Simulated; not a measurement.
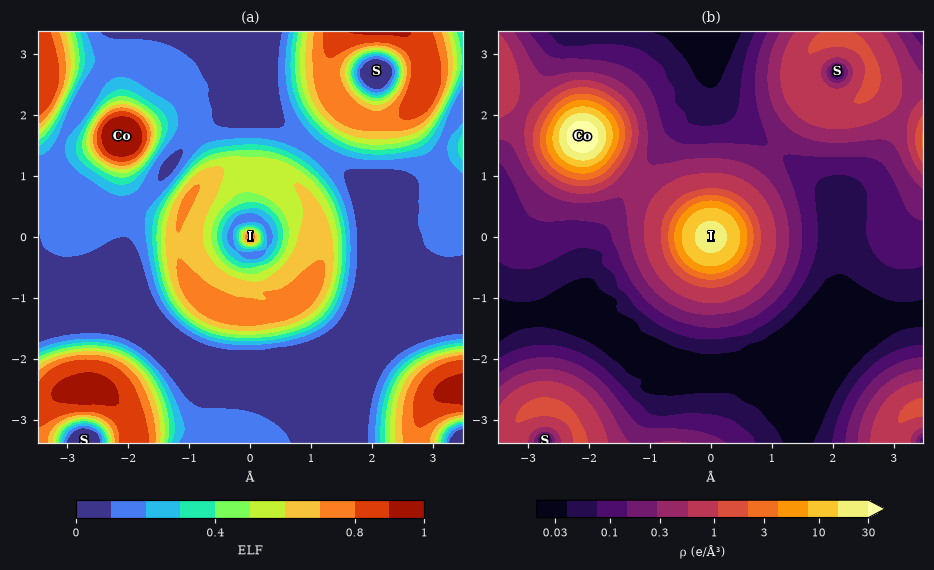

*CoSI. (a) ELF; (b) valence pseudo-density on the (010) plane of the conventional cell.*

Space group Cm; a structure from a database of computed crystals, not necessarily the ambient phase; not relaxed (largest force 0.4 eV/Å); computed pressure about −4 GPa in this cell; the program warned that a starting moment wasn't kept; spin-polarised, but the moments vanished.

Level of theory: Kohn-Sham DFT of a periodic cell, PBE, built-in PAW.

The density is the valence pseudo-density of a PAW calculation; it isn't the true density close to the nuclei.

Input

```
crystal:
  lattice:
    - [3.1355011162, -1.8090521286, 0.0]
    - [3.1355011162, 1.8090521286, 0.0]
    - [-1.4743101802, 0.0, 6.0599862214]
  atoms:
    - { symbol: I, position: [0.723982, 0.723982, 0.239971] }
    - { symbol: Co, position: [0.995938, 0.995938, 0.967992], spin: 2.0 }
    - { symbol: S, position: [0.288005, 0.288005, 0.792036] }
hamiltonian:
  xc: pbe
  pseudopotentials: { kind: paw }
magnetization:
  spin_polarized: true
kpoints:
  mp_grid: { grid: [9, 9, 5] }
scf:
  occupations: { method: fermi_dirac, width: 0.05 }
output:
  forces: true
  stress: true
  eigenvalues: true
  write_density: true
  write_potential: true
  elf: true
  volumetric_format: npy
```

Launched as:

```sh
dft run input.yaml --threads 2 --pin off --max-ram 5120MiB --backend cpu --events-out ev --progress --plain --runs-dir out
```

Below, planes, directions and counts refer to the conventional cell (a = 6.27 Å, b = 3.62 Å, c = 6.24 Å, α = 90.00°, β = 103.67°, γ = 90.00°).

### What do the fields say about this system?

- Atoms in the plane: I, Co and S.
- Co–I (2.67 Å): ρ is about 0.39 e/Å³ halfway, with its minimum of 0.33 e/Å³ about 1.1 Å from Co; the ELF is about 0.60 at the midpoint.
- Between the atoms the lowest density in this plane is 0.01 e/Å³.
- The features right at Co lie inside the PAW spheres, where the map follows smoothed inner orbitals and isn't to be read closely.

Timing: the PBE single point behind this (3 atoms in its input) took 29 s of wall time on 2 threads of Intel Xeon Platinum 8488C (Sapphire Rapids), with a peak memory of 0.71 GiB. The host was shared, so the time is rough. The program was a development build.
